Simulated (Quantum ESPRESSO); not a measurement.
# AlP: band edges, effective masses and transport, part 2 of 6

Wanted: the gap, valleys, effective masses and constant-relaxation-time transport of AlP.

Quantum ESPRESSO 7.5; DFT LDA, scalar-relativistic, plane waves, PseudoDojo norm-conserving pseudopotentials.

So far, gap on the ground-state mesh (eV): step 2 (a first look on a coarse mesh) 1.81.

## 3. Relaxation

Band edges move by tens of meV for each per cent of volume, so cell and ions are relaxed before anything is read from the bands.

File relax.in:

```
&control
   calculation = 'vc-relax'
   prefix = 'x'
   outdir = './tmp'
   pseudo_dir = './pseudo'
   tprnfor = .true.
   tstress = .true.
   forc_conv_thr = 2.0d-05
   etot_conv_thr = 1.0d-07
   nstep = 40
/
&system
   ibrav = 0
   nat = 4
   ntyp = 2
   ecutwfc = 48.0
   occupations = 'fixed'
   nbnd = 10
/
&electrons
   conv_thr = 1.0d-11
   mixing_beta = 0.7
   electron_maxstep = 100
/
&ions
/
&cell
   press_conv_thr = 0.1
/
ATOMIC_SPECIES
 Al     26.9815  Al.upf
 P      30.9738  P.upf
CELL_PARAMETERS angstrom
     3.863482691    0.000000000    0.000000000
    -1.931741345    3.345874157    0.000000000
     0.000000000    0.000000000    6.341443000
ATOMIC_POSITIONS crystal
 Al     0.333333333   0.666666667   0.000069000
 Al     0.666666667   0.333333333   0.500069000
 P      0.333333333   0.666666667   0.374931000
 P      0.666666667   0.333333333   0.874931000
K_POINTS automatic
 9 9 4 0 0 0
```

On the command line:

```console
OMP_NUM_THREADS=1 mpirun -n 4 pw.x -nk 4 -in relax.in > relax.out
```

The program printed:

```text
[banner, memory and clock lines left out]
Program PWSCF v.7.5

     Message from routine setup:
     using ibrav=0 with symmetry is DISCOURAGED, use correct ibrav instead

     G-vector sticks info

     bravais-lattice index     =            0
     lattice parameter (alat)  =       7.3009  a.u.
     unit-cell volume          =     553.1887 (a.u.)^3
     number of atoms/cell      =            4
     number of atomic types    =            2
     number of electrons       =        16.00
     number of Kohn-Sham states=           10
     kinetic-energy cutoff     =      48.0000  Ry
     charge density cutoff     =     192.0000  Ry
     scf convergence threshold =      1.0E-11
     mixing beta               =       0.7000
     number of iterations used =            8  plain     mixing
     energy convergence thresh.=      1.0E-07
     force convergence thresh. =      2.0E-05
     press convergence thresh. =      1.0E-01
     Exchange-correlation= SLA  PW   NOGX NOGC
                           (   1   4   0   0   0   0   0)
     nstep                     =           40

     celldm(1)=   7.300924  celldm(2)=   0.000000  celldm(3)=   0.000000
     celldm(4)=   0.000000  celldm(5)=   0.000000  celldm(6)=   0.000000

     crystal axes: (cart. coord. in units of alat)
               a(1) = (   1.000000   0.000000   0.000000 )
               a(2) = (  -0.500000   0.866025   0.000000 )
               a(3) = (   0.000000   0.000000   1.641380 )

     reciprocal axes: (cart. coord. in units 2 pi/alat)
               b(1) = (  1.000000  0.577350 -0.000000 )
               b(2) = (  0.000000  1.154701  0.000000 )
               b(3) = (  0.000000 -0.000000  0.609243 )

     PseudoPot. # 1 for Al read from file:
     ./pseudo/Al.upf
     Pseudo is Norm-conserving + core correction, Zval =  3.0
     Using radial grid of 1854 points,  6 beta functions with:
                l(1) =   0
                l(2) =   0
                l(3) =   1
                l(4) =   1
                l(5) =   2
                l(6) =   2

     PseudoPot. # 2 for P  read from file:
     ./pseudo/P.upf
     Pseudo is Norm-conserving + core correction, Zval =  5.0
     Using radial grid of 1298 points,  6 beta functions with:
                l(1) =   0
                l(2) =   0
                l(3) =   1
                l(4) =   1
                l(5) =   2
                l(6) =   2

     atomic species   valence    mass     pseudopotential
     Al                3.00    26.98150     Al( 1.00)
     P                 5.00    30.97380     P ( 1.00)

     12 Sym. Ops. (no inversion) found ( 6 have fractional translation)

   Cartesian axes

     site n.     atom                  positions (alat units)
         1        Al     tau(   1) = (  -0.0000000   0.5773503   0.0001133  )
         2        Al     tau(   2) = (   0.5000000   0.2886751   0.8208032  )
         3        P      tau(   3) = (  -0.0000000   0.5773503   0.6154042  )
         4        P      tau(   4) = (   0.5000000   0.2886751   1.4360942  )

     number of k points=    36
                       cart. coord. in units 2pi/alat
        k(    1) = (   0.0000000   0.0000000   0.0000000), wk =   0.0061728
        k(    2) = (   0.0000000   0.0000000   0.1523109), wk =   0.0123457
        k(    3) = (   0.0000000   0.0000000  -0.3046217), wk =   0.0061728
        k(    4) = (   0.0000000   0.1283001   0.0000000), wk =   0.0370370
        k(    5) = (   0.0000000   0.1283001   0.1523109), wk =   0.0740741
        k(    6) = (   0.0000000   0.1283001  -0.3046217), wk =   0.0370370
        k(    7) = (   0.0000000   0.2566001   0.0000000), wk =   0.0370370
        k(    8) = (   0.0000000   0.2566001   0.1523109), wk =   0.0740741
        k(    9) = (   0.0000000   0.2566001  -0.3046217), wk =   0.0370370
        k(   10) = (   0.0000000   0.3849002   0.0000000), wk =   0.0370370
        k(   11) = (   0.0000000   0.3849002   0.1523109), wk =   0.0740741
        k(   12) = (   0.0000000   0.3849002  -0.3046217), wk =   0.0370370
        k(   13) = (   0.0000000   0.5132002   0.0000000), wk =   0.0370370
        k(   14) = (   0.0000000   0.5132002   0.1523109), wk =   0.0740741
        k(   15) = (   0.0000000   0.5132002  -0.3046217), wk =   0.0370370
        k(   16) = (   0.1111111   0.1924501   0.0000000), wk =   0.0370370
[...]
Dense  grid:    24767 G-vectors     FFT dimensions: (  36,  36,  54)

     Initial potential from superposition of free atoms

     starting charge      15.9954, renormalised to      16.0000
     Starting wfcs are   16 randomized atomic wfcs

     per-process dynamical memory:    23.6 Mb

     Self-consistent Calculation

     iteration #  1     ecut=    48.00 Ry     beta= 0.70
     Davidson diagonalization with overlap
     ethr =  1.00E-02,  avg # of iterations =  3.9

     total energy              =     -37.39802939 Ry
     estimated scf accuracy    <       0.18217748 Ry

     iteration #  2     ecut=    48.00 Ry     beta= 0.70
     Davidson diagonalization with overlap
     ethr =  1.14E-03,  avg # of iterations =  2.0

     total energy              =     -37.44362476 Ry
     estimated scf accuracy    <       0.02317699 Ry

     iteration #  3     ecut=    48.00 Ry     beta= 0.70
     Davidson diagonalization with overlap
     ethr =  1.45E-04,  avg # of iterations =  5.0

     total energy              =     -37.44650907 Ry
     estimated scf accuracy    <       0.00115861 Ry

     iteration #  4     ecut=    48.00 Ry     beta= 0.70
     Davidson diagonalization with overlap
     ethr =  7.24E-06,  avg # of iterations =  8.1

     total energy              =     -37.44689141 Ry
     estimated scf accuracy    <       0.00036906 Ry

     iteration #  5     ecut=    48.00 Ry     beta= 0.70
     Davidson diagonalization with overlap
     ethr =  2.31E-06,  avg # of iterations =  2.8

     total energy              =     -37.44694674 Ry
     estimated scf accuracy    <       0.00000502 Ry

     iteration #  6     ecut=    48.00 Ry     beta= 0.70
     Davidson diagonalization with overlap
     ethr =  3.14E-08,  avg # of iterations =  5.3

     total energy              =     -37.44695604 Ry
     estimated scf accuracy    <       0.00001028 Ry

     iteration #  7     ecut=    48.00 Ry     beta= 0.70
     Davidson diagonalization with overlap
     ethr =  3.14E-08,  avg # of iterations =  1.0

     total energy              =     -37.44695348 Ry
     estimated scf accuracy    <       0.00000474 Ry

     iteration #  8     ecut=    48.00 Ry     beta= 0.70
     Davidson diagonalization with overlap
     ethr =  2.96E-08,  avg # of iterations =  2.0

[...]
4        P      tau(   4) = (   0.4956254   0.2861495   1.4243040  )

     number of k points=    36
                       cart. coord. in units 2pi/alat
[...]
k(   29) = (   0.2241837   0.3882975   0.1535609), wk =   0.0740741
        k(   30) = (   0.2241837   0.3882975  -0.3071218), wk =   0.0370370
        k(   31) = (   0.2241837   0.5177300  -0.0000000), wk =   0.0740741
        k(   32) = (   0.2241837   0.5177300   0.1535609), wk =   0.1481481
        k(   33) = (   0.2241837   0.5177300  -0.3071218), wk =   0.0740741
        k(   34) = (   0.3362755   0.5824462  -0.0000000), wk =   0.0123457
        k(   35) = (   0.3362755   0.5824462   0.1535609), wk =   0.0246914
        k(   36) = (   0.3362755   0.5824462  -0.3071218), wk =   0.0123457

     Dense  grid:    24185 G-vectors     FFT dimensions: (  32,  32,  54)

     Initial potential from superposition of free atoms

     starting charge      15.9954, renormalised to      16.0000
     Starting wfcs are   16 randomized atomic wfcs

     per-process dynamical memory:    24.4 Mb

     Self-consistent Calculation

[...]
c_bands:  1 eigenvalues not converged
     c_bands:  1 eigenvalues not converged
     c_bands:  2 eigenvalues not converged
     c_bands:  1 eigenvalues not converged
     c_bands:  1 eigenvalues not converged
     c_bands:  1 eigenvalues not converged
[...]
total energy              =     -37.44801731 Ry
[...]
iteration #  7     ecut=    48.00 Ry     beta= 0.70
     Davidson diagonalization with overlap
     ethr =  3.47E-09,  avg # of iterations =  4.6

     total energy              =     -37.44801764 Ry
     estimated scf accuracy    <       0.00000090 Ry

     iteration #  8     ecut=    48.00 Ry     beta= 0.70
     Davidson diagonalization with overlap
     ethr =  3.47E-09,  avg # of iterations =  2.0

     total energy              =     -37.44801783 Ry
     estimated scf accuracy    <          5.6E-10 Ry

     iteration #  9     ecut=    48.00 Ry     beta= 0.70
     Davidson diagonalization with overlap
     ethr =  3.48E-12,  avg # of iterations =  8.3

     total energy              =     -37.44801783 Ry
     estimated scf accuracy    <       0.00000002 Ry

     iteration # 10     ecut=    48.00 Ry     beta= 0.70
     Davidson diagonalization with overlap
     ethr =  3.48E-12,  avg # of iterations =  4.1

     total energy              =     -37.44801783 Ry
     estimated scf accuracy    <          1.4E-10 Ry

     iteration # 11     ecut=    48.00 Ry     beta= 0.70
     Davidson diagonalization with overlap
     ethr =  8.94E-13,  avg # of iterations =  2.8

     total energy              =     -37.44801783 Ry
     estimated scf accuracy    <          8.9E-12 Ry

     iteration # 12     ecut=    48.00 Ry     beta= 0.70
     Davidson diagonalization with overlap
     ethr =  1.00E-13,  avg # of iterations =  3.2

     total energy              =     -37.44801783 Ry
     estimated scf accuracy    <          2.7E-12 Ry

     iteration # 13     ecut=    48.00 Ry     beta= 0.70
     Davidson diagonalization with overlap
     ethr =  1.00E-13,  avg # of iterations =  1.0

     total energy              =     -37.44801783 Ry
     estimated scf accuracy    <          2.2E-13 Ry

     iteration # 14     ecut=    48.00 Ry     beta= 0.70
     Davidson diagonalization with overlap
     ethr =  1.00E-13,  avg # of iterations =  1.0

     End of self-consistent calculation

[...]
k = 0.0000 0.0000 0.1536 (  2978 PWs)   bands (ev):

[...]
k =-0.0000-0.0000-0.3071 (  3002 PWs)   bands (ev):

[...]
k =-0.0000 0.1294-0.0000 (  3002 PWs)   bands (ev):

[...]
k =-0.0000 0.1294 0.1536 (  2995 PWs)   bands (ev):

[...]
k =-0.0000 0.1294-0.3071 (  3012 PWs)   bands (ev):

[...]
k =-0.0000 0.2589-0.0000 (  3016 PWs)   bands (ev):

[...]
k =-0.0000 0.2589 0.1536 (  3022 PWs)   bands (ev):

[...]
k =-0.0000 0.2589-0.3071 (  3022 PWs)   bands (ev):

[...]
k =-0.0000 0.3883-0.0000 (  3038 PWs)   bands (ev):

[...]
k =-0.0000 0.3883 0.1536 (  3025 PWs)   bands (ev):

[...]
k =-0.0000 0.3883-0.3071 (  3032 PWs)   bands (ev):

[...]
k =-0.0000 0.5177-0.0000 (  3042 PWs)   bands (ev):

[...]
k =-0.0000 0.5177 0.1536 (  3029 PWs)   bands (ev):

[...]
k =-0.0000 0.5177-0.3071 (  3026 PWs)   bands (ev):

[...]
k = 0.1121 0.1941 0.1536 (  3020 PWs)   bands (ev):

[...]
k = 0.1121 0.3236 0.1536 (  3027 PWs)   bands (ev):

[...]
k = 0.1121 0.4530 0.1536 (  3032 PWs)   bands (ev):

[...]
k = 0.1121 0.5824-0.0000 (  3034 PWs)   bands (ev):

[...]
k = 0.1121 0.5824 0.1536 (  3038 PWs)   bands (ev):

[...]
k = 0.1121 0.5824-0.3071 (  3022 PWs)   bands (ev):

[...]
k = 0.2242 0.3883-0.0000 (  3018 PWs)   bands (ev):

[...]
k = 0.2242 0.3883 0.1536 (  3036 PWs)   bands (ev):

    -5.1524  -4.3542  -0.0470   0.8192   2.0754   2.1417   3.0957   3.9849
     8.4475   8.5764

          k = 0.2242 0.3883-0.3071 (  3032 PWs)   bands (ev):

    -4.7842  -4.7842   0.2246   0.2246   2.4583   2.4583   3.5072   3.5072
     8.3782   8.3782

          k = 0.2242 0.5177-0.0000 (  3029 PWs)   bands (ev):

    -4.7712  -4.1710  -0.0034   0.6418   1.3560   1.9105   2.9576   2.9931
     7.4991   9.5548

          k = 0.2242 0.5177 0.1536 (  3027 PWs)   bands (ev):

    -4.6752  -4.2429  -0.2409   0.2402   1.4863   2.5632   2.6861   3.5667
     8.0411   8.9420

          k = 0.2242 0.5177-0.3071 (  3048 PWs)   bands (ev):

    -4.4479  -4.4479  -0.2408  -0.2408   1.9550   1.9550   3.7467   3.7467
     8.0791   8.0791

          k = 0.3363 0.5824-0.0000 (  3012 PWs)   bands (ev):

    -4.3805  -4.3805   0.3943   0.3943   0.8550   2.4212   2.4212   2.5876
     7.1570  11.2555

          k = 0.3363 0.5824 0.1536 (  3051 PWs)   bands (ev):

    -4.3525  -4.3525   0.0151   0.0151   1.0313   2.2031   3.1273   3.1273
     7.9379   9.2950

          k = 0.3363 0.5824-0.3071 (  3042 PWs)   bands (ev):

    -4.3234  -4.3234  -0.2604  -0.2604   1.5293   1.5293   3.8495   3.8495
     8.1365   8.1365

     highest occupied, lowest unoccupied level (ev):     5.1218    6.9514

!    total energy              =     -37.44801783 Ry
     estimated scf accuracy    <          2.7E-14 Ry

     The total energy is the sum of the following terms:
     one-electron contribution =       6.66759724 Ry
     hartree contribution      =       3.65882848 Ry
     xc contribution           =     -12.72288766 Ry
     ewald contribution        =     -35.05155589 Ry

     convergence has been achieved in  14 iterations

     Forces acting on atoms (cartesian axes, Ry/au):

     atom    1 type  1   force =     0.00000000   -0.00000000    0.00000831
     atom    2 type  1   force =     0.00000000    0.00000000    0.00000831
     atom    3 type  2   force =    -0.00000000   -0.00000000   -0.00000831
     atom    4 type  2   force =    -0.00000000   -0.00000000   -0.00000831

     Total force =     0.000017     Total SCF correction =     0.000000

     Computing stress (Cartesian axis) and pressure

          total   stress  (Ry/bohr**3)                   (kbar)     P=       -0.01
  -0.00000038   0.00000000   0.00000000           -0.06        0.00        0.00
   0.00000000  -0.00000038   0.00000000            0.00       -0.06        0.00
  -0.00000000  -0.00000000   0.00000045           -0.00       -0.00        0.07

     XML data file, charge density, pseudopotentials, collected wavefunctions
```

The job ended after 40 s (4 MPI ranks of Arm Neoverse V1, shared host; peak memory 0.08 GiB).

The steps of the relaxation:

| step | energy less that of the first step (eV) | largest force (eV/Å) | volume (Å³) |
| --- | --- | --- | --- |
| 1 | 0.0000 | 0.0026 | 81.97 |
| 2 | -0.0098 | 0.0014 | 81.06 |
| 3 | -0.0145 | 0.0047 | 79.84 |
| 4 | -0.0145 | 0.0032 | 79.89 |
| 5 | -0.0145 | 0.0022 | 79.89 |
| 6 | -0.0145 | 0.0013 | 79.89 |
| 7 | -0.0145 | 0.0002 | 79.89 |
| 8 | -0.0145 | 0.0002 | 79.89 |

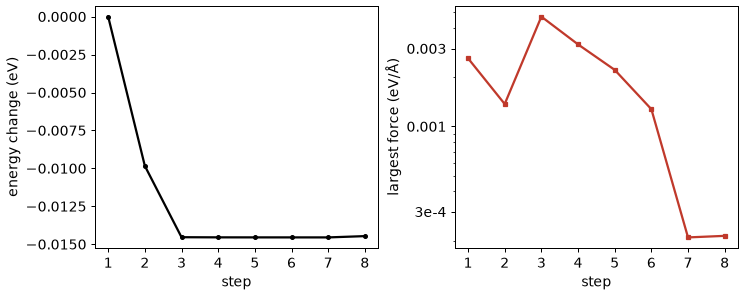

Energy and largest force along the relaxation.

| conventional cell, symmetrised | before | after | change |
| --- | --- | --- | --- |
| a (Å) | 3.863 | 3.830 | -0.9 % |
| b (Å) | 3.863 | 3.830 | -0.9 % |
| c (Å) | 6.341 | 6.290 | -0.8 % |
| volume (Å³/atom) | 20.49 | 19.97 | -2.5 % |

Final coordinates:

```cif
data_structure
_symmetry_space_group_name_H-M 'P 1'
_symmetry_Int_Tables_number 1
_cell_length_a 3.8297
_cell_length_b 3.8297
_cell_length_c 6.2898
_cell_angle_alpha 90.000
_cell_angle_beta 90.000
_cell_angle_gamma 120.000
_cell_volume 79.89
loop_
_atom_site_label
_atom_site_type_symbol
_atom_site_fract_x
_atom_site_fract_y
_atom_site_fract_z
_atom_site_occupancy
Al1 Al 0.33333 0.66667 0.00013 1
Al2 Al 0.66667 0.33333 0.50013 1
P3 P 0.33333 0.66667 0.37487 1
P4 P 0.66667 0.33333 0.87487 1
```

This step gave:

```
free energy                  : -509.5062 eV
energy per atom              : -127.3766 eV
volume per atom              : 19.97 Å³
pressure                     : -0.001667 GPa
gap on the ground-state mesh : 1.830 eV
```

The relaxation ends with a largest force of 2.1e-4 eV/Å.

[end of part 2 of 6]

[Launcher and loader lines and one remark on files are left out of these logs.]

[Logs are printed without paths, hosts, clocks, repeated set-up lines and the standing remarks that a program may print on its own settings, such as how far it seeks lower states.]

[Hosts, paths, dates, database ids (printed as entryN), source tags and the programs' standing remarks are cut or masked in the printed files.]
